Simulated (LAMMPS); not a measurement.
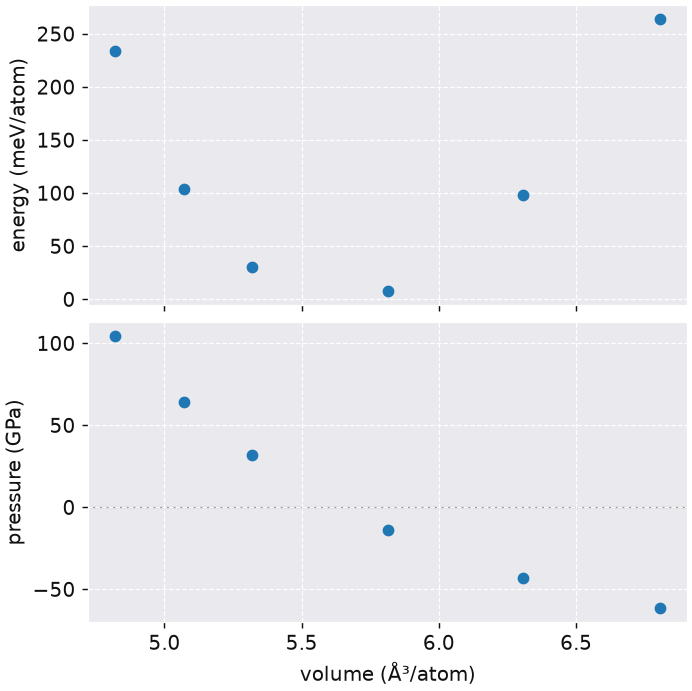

The figure shows the energy and pressure against volume for C, space group P6_3/mmc (No. 194).

The given structure:
```
C
1.0
     2.52210    0.00000    0.00000
    -1.26105    2.18420    0.00000
     0.00000    0.00000    4.11860
C
4
Direct
  0.66667 0.33333 0.93750
  0.33333 0.66667 0.43750
  0.66667 0.33333 0.56250
  0.33333 0.66667 0.06250
```

How it was computed, with LAMMPS 22 Jul 2025 update 4: interatomic potential or force field; energies at scaled volumes of the given cell, shape and fractions fixed unless a setting frees them, counted from the fit's minimum, third-order Birch-Murnaghan fit.

- method: polymorphic many-body
- potentials: FeCH_BOP_I.poly

The points at volume 5.5643 Å³/atom, 6.0635 Å³/atom and 6.5570 Å³/atom are left out of the plot. What values does the calculation give there?

```
volume (Å³/atom)  energy (meV/atom)  pressure (GPa)
          5.5643                  1               7
          6.0635                 42             -30
          6.5570                174             -54
```

Note: shape and atomic fractions are frozen while scaling, which makes layered, chain and framework solids too stiff.

The LAMMPS run behind this took 0.17 s of wall time on one thread of Intel Xeon 6975P-C (Granite Rapids). Command: `lmp -in in.lammps -log none -nocite`. The host was shared, so the time is rough.
